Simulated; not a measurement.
# Os (P6_3/mmc, 2 atoms in the cell): cost and accuracy of phonon frequencies, part 2 of 3

Which level is worth its cost for the vibrations of Os (P6_3/mmc, 2 atoms in the cell)?

DFT PBEsol, scalar-relativistic, plane waves, PAW (the session's first sound run).

So far. Step 3 (Relaxing to small forces for the phonons): The forces vanish by symmetry and the pressure is 0.000 GPa, within the tolerances set. The cell now holds 13.89 Å³/atom.

## (4) Phonons at this level, cutoff 420 eV, spin none

Phonons at the base level, against which the other rungs are read.

File input.yaml:

```yaml
crystal:
  lattice:
    - [2.7278299292, 0.0, 0.0]
    - [-1.3639149646, 2.3623700159, 0.0]
    - [0.0, 0.0, 4.3109200506]
  atoms:
    - { symbol: Os, position: [0.3333333333, 0.6666666667, 0.25] }
    - { symbol: Os, position: [0.6666666667, 0.3333333333, 0.75] }
kpoints:
  mp_grid: { grid: [18, 18, 12] }
hamiltonian:
  xc: pbesol
scf:
  occupations: { method: methfessel_paxton, width: 0.2 }
output:
  eigenvalues: true
phonons:
  method: dfpt
```

Command:

```sh
> dft run input.yaml --threads 4 --pin off --max-ram 16384MiB --backend cpu --events-out ev --progress --plain --runs-dir out
```

Numbers of over 12 decimals in the logs are rounded to 6 here.

The log of the run:

```text
zone centre: on kpoints.mp_grid the ground state, and the responses unless they are solved on pairs of k-points, stand on 637 of the mesh's 3888 k-points, reduced under 4 symmetry operations, with k and −k counted as one. Each operation leaves every solved displacement unchanged or reverses it
[...]
Crystal: 2 atoms, lattice volume = 27.780 Å³
Basis set: ecut = 420 eV, 537 PW (Γ), exchange–correlation on 40×40×60 points (8 copies of the dense FFT grid, shifted against one another)
Bands: 20, of which v1, the nominal top of the filled ones, is band 16 counted from 1 (15 counted from 0)
Symmetry: 24 space group operations
k-points: 637 of 3888 (irreducible under 4 space group operations, time reversal used)
[...]
SCF iter   1: F=—  HF=-22502.120616 eV  |F-HF|=—  |Δ(HF+E_count)|=         —  Δρ=1.08e-2  dr2=1.49e-2  ethr=1.77e-3  ⟨swp⟩=5.0  Hψ=114500  notcnv=0  defer=52
automatic band count: the SCF goes on with 24 bands, as 20 were too few: they end inside the smearing window of the response
[...]
SCF iter   2: F=—  HF=-22502.119744 eV  |F-HF|=—  |Δ(HF+E_count)|=   8.72e-4  S|Δr|=    0.00e0  Δρ=6.17e-3  dr2=4.90e-3  ethr=4.65e-5  ⟨swp⟩=1.0  Hψ=20384  notcnv=0  defer=53
[...]
SCF iter   6: F=-22502.119388 eV  HF=-22502.119388 eV  |F-HF|=3.64e-12  |Δ(HF+E_count)|=  1.24e-10  S|Δr|=    0.00e0  Δρ=2.85e-7  dr2=7.95e-12  ethr=1.00e-12  ⟨swp⟩=9.0  Hψ=74036  notcnv=0
SCF 1 converged in 6 iterations: F = -22502.119388 eV  dr2 = 7.95e-12
[...]
DFPT response loops at Γ: preconditioner auto → Kerker (q_TF=auto, 2.793 Å⁻¹) (partly filled bands, converged f_vac=0.000); β = 1.00, the filter's whole step (`scf.mixing.beta` (0.50) is not read by the response loops under this deck's `scf.mixing.preconditioner`; to damp them name `kerker` or `kerker_dos`, under which they read `scf.mixing.beta`, and type it under 1.00, their step now; both keys bind the ground state too); Broyden in place of MSR1
SCF converged after 6 iterations
[...]
Free energy (F): -22502.119388 eV
[...]
Internal energy: -22502.119562 eV  (E = F + TS)
E sigma→0 (E₀):  -22502.119432 eV
Entropy (-TS):   0.000173 eV (0.087 meV/atom)
Fermi energy:    26.061483 eV
[...]
--- Band table (eV; the first three rows and the last of 637) ---
  k-point 0: bands = [... 12 lower, 23.2197, 23.8180, 23.8180, 24.4857, 24.4857, 26.0571, 27.7799, 27.7799, ... 4 higher]
  k-point 1: bands = [... 12 lower, 23.1675, 23.7588, 23.7588, 24.6238, 24.6238, 25.7619, 27.7941, 27.7941, ... 4 higher]
  k-point 2: bands = [... 12 lower, 23.0215, 23.5989, 23.5989, 24.9761, 24.9761, 25.0254, 27.8128, 27.8128, ... 4 higher]
  k-point 636: bands = [... 12 lower, 22.5929, 22.5929, 24.4017, 24.4017, 28.3753, 28.3753, 30.9607, 30.9607, ... 4 higher]
--- Phonons (Γ-DFPT): 2 representative perturbations + reference, on 637 of 3888 k-points (Σ response iterations 6) ---
  k mesh reduced under 4 symmetry operations, with k and −k counted as one. Each operation leaves every solved displacement unchanged or reverses it
  ASR residual: 1.644e-4 → 0.000e0 eV/Å²; symmetrization residual: 2.860e-13 eV/Å²
  ASR residual per site (eV/Å²): 1.64e-4 1.64e-4
  Γ frequencies (cm⁻¹): 0.00 0.00 0.00 166.30 166.30 225.14
  non-analytic LO–TO correction: not included (Born effective charges unavailable; polar crystals: no LO–TO splitting at Γ)
```

It took 41 s on 4 threads of Arm Neoverse N1, shared host; peak memory 1.2 GiB.

Reading the cycles: dr2 is the Hartree energy of the density residual (eV), the measure of convergence; HF is the Harris–Foulkes estimate of the energy, which meets the free energy F at convergence.

This step gave:

- sum-rule residual before enforcement: 1.64e-4 eV/Å²
- point group: 6/mmm
- highest optical mode at the zone centre (no LO-TO term): 225.1 cm⁻¹
- lowest optical zone-centre mode: 166.3 cm⁻¹

Patterns of degenerate modes are one choice out of their space. Modes at Γ:

```
mode  frequency (cm⁻¹)  symmetry
   1               0.0  acoustic
   2               0.0  acoustic
   3               0.0  acoustic
   4             166.3       E2g
   5             166.3       E2g
   6             225.1       B1g
```

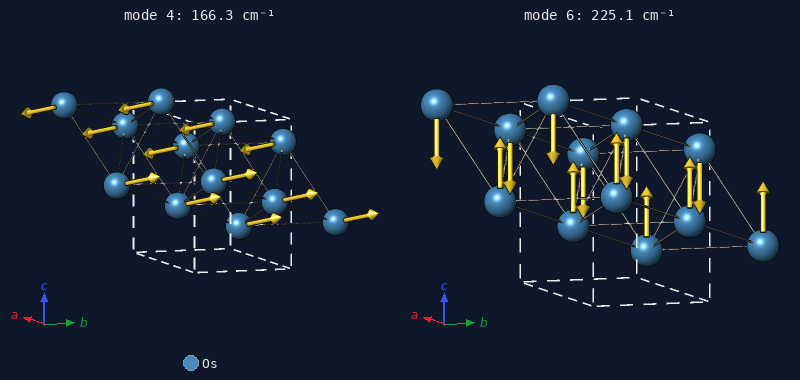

Displacement patterns of modes 4 and 6 at Γ; arrows are exaggerated. 3×2×1 cells are drawn.

Acoustic zeros apart, the lowest mode solved is real, 166 cm⁻¹.

## (5) Relaxation at the next level, cutoff 420 eV, spin none

LDA is the simplest rung. It overbinds, so a smaller cell is to be expected. The cell is relaxed at this level first, starting from the base cell; the level goes from PBEsol, PAW to LDA, PAW.

This step: DFT LDA, scalar-relativistic, plane waves, PAW.

Edit input.yaml of step 4 so:

```diff
@@ -11,3 +11,3 @@
 hamiltonian:
-  xc: pbesol
+  xc: lda
 scf:
@@ -15,4 +15,9 @@
 output:
+  forces: true
+  stress: true
   eigenvalues: true
-phonons:
-  method: dfpt
+relax:
+  adjacent_minimum: "off"
+  f_tol: 0.001
+  max_steps: 60
+  cell: { stress_tol: 0.01 }
```

The log of the run:

```text
[...]
Crystal: 2 atoms, lattice volume = 27.780 Å³
Basis set: ecut = 420 eV, 537 PW (Γ)
Bands: 20, of which v1, the nominal top of the filled ones, is band 16 counted from 1 (15 counted from 0)
Symmetry: 24 space group operations
[...]
k-points: 259 of 3888
[...]
--- Relaxed structure (5 steps of the walk, 4 accepted, 2 SCFs on fresh bases) ---
[...]
cell:  # Å, volume = 27.3950 Å³
    - [2.715213, 0, 4.696723012450685e-19]
    - [-1.357606, 2.351443, -2.3483615062253445e-19]
    - [7.422455919891688e-19, 0, 4.290746]
  atoms:
    - { symbol: Os, position: [0.333333, 0.666667, 0.250000] }
    - { symbol: Os, position: [0.666667, 0.333333, 0.750000] }
[key lines of the parts left out:]
SCF converged after 4 iterations
Free energy (F): -22236.981741 eV
Fermi energy:    26.307952 eV
P = ⅓ Tr σ = 0.0000 GPa (0.000 kbar)
```

Run time: 19 s. Hardware: 4 threads; peak memory 0.42 GiB; 70 s of CPU time.

Step by step:

```
step  energy less that of the first step (eV)  largest force component (eV/Å)  pressure (GPa)  volume (Å³)
   1                                   0.0000                          0.0000           -6.07        27.78
   2                                   0.0259                          0.0000           14.03        26.60
   3                                  -0.0075                          0.0000           -0.34        27.42
   4                                  -0.0075                          0.0000            0.01        27.39
  5*                                  -0.0074                          0.0000            0.02        27.39
   6                                  -0.0074                          0.0000            0.00        27.39
  7*                                  -0.0074                          0.0000            0.00        27.39
```

Relaxation steps marked * repeat the geometry before them on a plane-wave basis chosen anew for their cell, so energy and pressure can jump there. Relaxation step 2 was tried and not accepted.

Forces are held to the 24 operations that the run works with; a distortion that breaks them can't arise in this run.

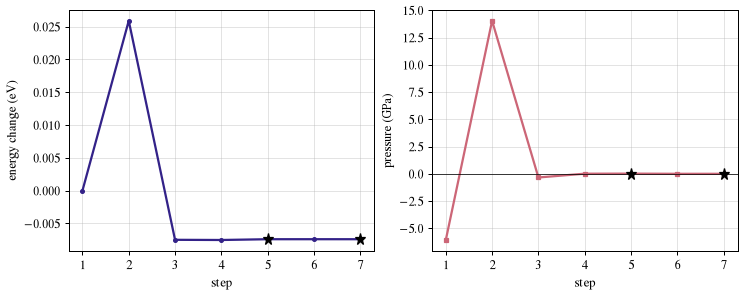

Energy and pressure along the relaxation. Stars mark steps on a basis chosen anew.

```
conventional cell, symmetrised  before  after  change
                         a (Å)   2.728  2.715  -0.5 %
                         b (Å)   2.728  2.715  -0.5 %
                         c (Å)   4.311  4.291  -0.5 %
              volume (Å³/atom)   13.89  13.70  -1.4 %
```

Final coordinates:

```xyz
2
Lattice="2.7152 0.0000 0.0000 -1.3576 2.3514 0.0000 0.0000 0.0000 4.2907" Properties=species:S:1:pos:R:3 pbc="T T T"
Os    0.0000    1.5676    1.0727
Os    1.3576    0.7838    3.2181
```

Numbers from this step:

- pressure: 2.26e-5 GPa
- volume per atom: 13.70 Å³

The volume is 13.70 Å³/atom, -1.4 % against the base level.

## (6) Phonons at this level, cutoff 420 eV, spin none (run 2)

Phonons at this level's own cell.

input.yaml, the sections that differ from step 5:

```yaml
crystal:
  lattice:
    - [2.7152128308, 0.0, 0.0]
    - [-1.3576064154, 2.3514432882, 0.0]
    - [0.0, 0.0, 4.2907461307]
  atoms:
    - { symbol: Os, position: [0.3333333333, 0.6666666667, 0.25] }
    - { symbol: Os, position: [0.6666666667, 0.3333333333, 0.75] }
output:
  eigenvalues: true
phonons:
  method: dfpt
# kpoints, hamiltonian, scf: as in step 5
# relax: removed
```

The log of the run:

```text
[...]
Crystal: 2 atoms, lattice volume = 27.395 Å³
Basis set: ecut = 420 eV, 537 PW (Γ), exchange–correlation on 40×40×60 points (8 copies of the dense FFT grid, shifted against one another)
Bands: 20, of which v1, the nominal top of the filled ones, is band 16 counted from 1 (15 counted from 0)
Symmetry: 24 space group operations
k-points: 637 of 3888 (irreducible under 4 space group operations, time reversal used)
[...]
k-point 2: bands = [... 12 lower, 23.2069, 23.7942, 23.7942, 25.1970, 25.1970, 25.3472, 28.0908, 28.0908, ... 4 higher]
  k-point 636: bands = [... 12 lower, 22.8160, 22.8160, 24.6135, 24.6135, 28.6691, 28.6691, 31.3214, 31.3214, ... 4 higher]
[...]
ASR residual: 7.201e-5 → 0.000e0 eV/Å²; symmetrization residual: 2.829e-13 eV/Å²
  ASR residual per site (eV/Å²): 7.20e-5 7.20e-5
  Γ frequencies (cm⁻¹): 0.00 0.00 0.00 168.52 168.52 228.86
[...]
[key lines of the parts left out:]
SCF converged after 7 iterations
Free energy (F): -22236.981741 eV
Fermi energy:    26.307952 eV
```

The job ended after 39 s (4 threads; peak memory 1.2 GiB).

Patterns of degenerate modes are one choice out of their space. Modes at Γ:

```
mode  frequency (cm⁻¹)  symmetry
   1               0.0  acoustic
   2               0.0  acoustic
   3               0.0  acoustic
   4             168.5       E2g
   5             168.5       E2g
   6             228.9       B1g
```

The highest optical mode at the zone centre (no LO-TO term) is 228.9 cm⁻¹, +3.7 cm⁻¹ against the base run, at a volume -1.4 % from the base. Acoustic zeros apart, the lowest mode solved is real, 169 cm⁻¹.

## (7) Relaxation at the next level, cutoff 420 eV, spin none (run 2)

PBE is the common GGA; it tends to give cells a little large. The cell is relaxed at this level first, starting from the base cell; the level goes from PBEsol, PAW to PBE, PAW.

This step: DFT PBE, scalar-relativistic, plane waves, PAW.

File input.yaml:

```yaml
crystal:
  lattice:
    - [2.7278299292, 0.0, 0.0]
    - [-1.3639149646, 2.3623700159, 0.0]
    - [0.0, 0.0, 4.3109200506]
  atoms:
    - { symbol: Os, position: [0.3333333333, 0.6666666667, 0.25] }
    - { symbol: Os, position: [0.6666666667, 0.3333333333, 0.75] }
kpoints:
  mp_grid: { grid: [18, 18, 12] }
hamiltonian:
  xc: pbe
scf:
  occupations: { method: methfessel_paxton, width: 0.2 }
output:
  forces: true
  stress: true
  eigenvalues: true
relax:
  adjacent_minimum: "off"
  f_tol: 0.001
  max_steps: 60
  cell: { stress_tol: 0.01 }
```

The log of the run:

```text
[...]
Crystal: 2 atoms, lattice volume = 27.780 Å³
Basis set: ecut = 420 eV, 537 PW (Γ), exchange–correlation on 40×40×60 points (8 copies of the dense FFT grid, shifted against one another)
Bands: 20, of which v1, the nominal top of the filled ones, is band 16 counted from 1 (15 counted from 0)
Symmetry: 24 space group operations
[...]
k-points: 259 of 3888
[...]
--- Relaxed structure (6 steps of the walk, 5 accepted, 2 SCFs on fresh bases) ---
[...]
cell:  # Å, volume = 28.5497 Å³
    - [2.753323, 0, -9.136667340256913e-19]
    - [-1.376661, 2.384448, 4.568333670128453e-19]
    - [-1.4439112208234157e-18, 0, 4.348666]
  atoms:
    - { symbol: Os, position: [0.333333, 0.666667, 0.250000] }
    - { symbol: Os, position: [0.666667, 0.333333, 0.750000] }
[key lines of the parts left out:]
SCF converged after 4 iterations
Free energy (F): -22769.094622 eV
Fermi energy:    25.394916 eV
P = ⅓ Tr σ = -0.0001 GPa (-0.001 kbar)
```

The job ended after 21 s (4 threads; peak memory 0.42 GiB).

Step by step:

```
step  energy less that of the first step (eV)  largest force component (eV/Å)  pressure (GPa)  volume (Å³)
   1                                   0.0000                          0.0000           11.61        27.78
   2                                   0.0711                          0.0000          -18.69        30.13
   3                                  -0.0264                          0.0000           -1.12        28.63
   4                                  -0.0267                          0.0000           -0.06        28.56
   5                                  -0.0267                          0.0000            0.00        28.55
  6*                                  -0.0271                          0.0000           -0.02        28.55
   7                                  -0.0271                          0.0000            0.00        28.55
  8*                                  -0.0271                          0.0000            0.00        28.55
```

Relaxation steps marked * repeat the geometry before them on a plane-wave basis chosen anew for their cell, so energy and pressure can jump there. Relaxation step 2 was tried and not accepted.

The run keeps the 24 symmetry operations that it works with, so distortions that break them were not tested.

```
conventional cell, symmetrised  before  after  change
                         a (Å)   2.728  2.753  +0.9 %
                         b (Å)   2.728  2.753  +0.9 %
                         c (Å)   4.311  4.349  +0.9 %
              volume (Å³/atom)   13.89  14.27  +2.8 %
```

Final coordinates:

```
Os
1.0
     2.75332    0.00000    0.00000
    -1.37666    2.38445    0.00000
     0.00000    0.00000    4.34867
Os
2
Direct
  0.33333 0.66667 0.25000
  0.66667 0.33333 0.75000
```

The volume is 14.27 Å³/atom, +2.8 % against the base level.

The cell grew by 2.8 % in volume.

## (8) Phonons at this level, cutoff 420 eV, spin none (run 3)

Phonons at this level's own cell.

input.yaml, the sections that differ from step 7:

```yaml
crystal:
  lattice:
    - [2.7533229099, 0.0, 0.0]
    - [-1.3766614549, 2.3844475848, 0.0]
    - [0.0, 0.0, 4.3486658509]
  atoms:
    - { symbol: Os, position: [0.3333333333, 0.6666666667, 0.25] }
    - { symbol: Os, position: [0.6666666667, 0.3333333333, 0.75] }
output:
  eigenvalues: true
phonons:
  method: dfpt
# kpoints, hamiltonian, scf: as in step 7
# relax: removed
```

The log of the run:

```text
[...]
Crystal: 2 atoms, lattice volume = 28.550 Å³
Basis set: ecut = 420 eV, 573 PW (Γ), exchange–correlation on 40×40×60 points (8 copies of the dense FFT grid, shifted against one another)
Bands: 20, of which v1, the nominal top of the filled ones, is band 16 counted from 1 (15 counted from 0)
Symmetry: 24 space group operations
k-points: 637 of 3888 (irreducible under 4 space group operations, time reversal used)
[...]
k-point 2: bands = [... 12 lower, 22.4860, 23.0319, 23.0319, 24.3452, 24.3452, 24.3892, 27.0664, 27.0664, ... 4 higher]
  k-point 636: bands = [... 12 lower, 22.0476, 22.0476, 23.8075, 23.8075, 27.6004, 27.6004, 30.1119, 30.1119, ... 4 higher]
[...]
ASR residual: 1.472e-4 → 0.000e0 eV/Å²; symmetrization residual: 8.205e-10 eV/Å²
  ASR residual per site (eV/Å²): 1.47e-4 1.47e-4
  Γ frequencies (cm⁻¹): 0.00 0.00 0.00 160.73 160.73 215.56
[...]
[key lines of the parts left out:]
SCF converged after 7 iterations
Free energy (F): -22769.094622 eV
Fermi energy:    25.394916 eV
```

Run time: 42 s. Hardware: 4 threads; peak memory 1.3 GiB; 2.6 min of CPU time.

The highest optical mode at the zone centre (no LO-TO term) is 215.6 cm⁻¹, -9.6 cm⁻¹ against the base run, at a volume +2.8 % from the base. Acoustic zeros apart, the lowest mode solved is real, 161 cm⁻¹.

## (9) Relaxation at the next level, cutoff 420 eV, spin none (run 3)

PBE is the common GGA; it tends to give cells a little large. A dispersion correction is added, which pulls weakly bound parts together and so changes the cell and the soft modes. The cell is relaxed at this level first, starting from the base cell; the level goes from PBEsol, PAW to PBE+D3(BJ), PAW. More than one thing changes, so a shift can't be laid on one alone.

This step: DFT PBE+D3(BJ), scalar-relativistic, plane waves, PAW.

File input.yaml:

```yaml
crystal:
  lattice:
    - [2.7278299292, 0.0, 0.0]
    - [-1.3639149646, 2.3623700159, 0.0]
    - [0.0, 0.0, 4.3109200506]
  atoms:
    - { symbol: Os, position: [0.3333333333, 0.6666666667, 0.25] }
    - { symbol: Os, position: [0.6666666667, 0.3333333333, 0.75] }
kpoints:
  mp_grid: { grid: [18, 18, 12] }
hamiltonian:
  xc: pbe
  dispersion: d3bj
scf:
  occupations: { method: methfessel_paxton, width: 0.2 }
output:
  forces: true
  stress: true
  eigenvalues: true
relax:
  adjacent_minimum: "off"
  f_tol: 0.001
  max_steps: 60
  cell: { stress_tol: 0.01 }
```

The log of the run:

```text
[...]
Crystal: 2 atoms, lattice volume = 27.780 Å³
Basis set: ecut = 420 eV, 537 PW (Γ), exchange–correlation on 40×40×60 points (8 copies of the dense FFT grid, shifted against one another)
Bands: 20, of which v1, the nominal top of the filled ones, is band 16 counted from 1 (15 counted from 0)
Symmetry: 24 space group operations
[...]
k-points: 259 of 3888
[...]
--- Relaxed structure (5 steps of the walk, 4 accepted, 2 SCFs on fresh bases) ---
[...]
cell:  # Å, volume = 28.0250 Å³
    - [2.735554, 0, -3.0060342599396923e-19]
    - [-1.367777, 2.369060, 1.5030171299698457e-19]
    - [-4.750579654993202e-19, 0, 4.324386]
  atoms:
    - { symbol: Os, position: [0.333333, 0.666667, 0.25] }
    - { symbol: Os, position: [0.666667, 0.333333, 0.750000] }
[key lines of the parts left out:]
SCF converged after 4 iterations
Free energy (F): -22770.389233 eV
Fermi energy:    25.966422 eV
P = ⅓ Tr σ = 0.0000 GPa (0.000 kbar)
```

It took 18 s on 4 threads; peak memory 0.42 GiB; 68 s of CPU time.

The steps of the relaxation:

```
step  energy less that of the first step (eV)  largest force component (eV/Å)  pressure (GPa)  volume (Å³)
   1                                   0.0000                          0.0000            3.77        27.78
   2                                   0.0088                          0.0000           -7.08        28.52
   3                                  -0.0027                          0.0000           -0.12        28.03
   4                                  -0.0027                          0.0000            0.00        28.03
  5*                                  -0.0029                          0.0000           -0.01        28.03
   6                                  -0.0029                          0.0000            0.00        28.03
  7*                                  -0.0029                          0.0000            0.00        28.03
```

Relaxation steps marked * repeat the geometry before them on a plane-wave basis chosen anew for their cell, so energy and pressure can jump there. Relaxation step 2 was tried and not accepted.

Forces are held to the 24 operations that the run works with; a distortion that breaks them can't arise in this run.

```
conventional cell, symmetrised  before  after  change
                         a (Å)   2.728  2.736  +0.3 %
                         b (Å)   2.728  2.736  +0.3 %
                         c (Å)   4.311  4.324  +0.3 %
              volume (Å³/atom)   13.89  14.01  +0.9 %
```

Final coordinates:

```xyz
2
Lattice="2.7356 0.0000 0.0000 -1.3678 2.3691 0.0000 0.0000 0.0000 4.3244" Properties=species:S:1:pos:R:3 pbc="T T T"
Os    0.0000    1.5794    1.0811
Os    1.3678    0.7897    3.2433
```

The volume is 14.01 Å³/atom, +0.9 % against the base level.

(Part 2 of 3 ends here.)

[Logs are printed without paths, hosts, clocks, repeated set-up lines and the standing remarks that a program may print on its own settings, such as how far it seeks lower states.]

[Hosts, paths, dates, database ids (printed as entryN), source tags and the programs' standing remarks are cut or masked in the printed files.]
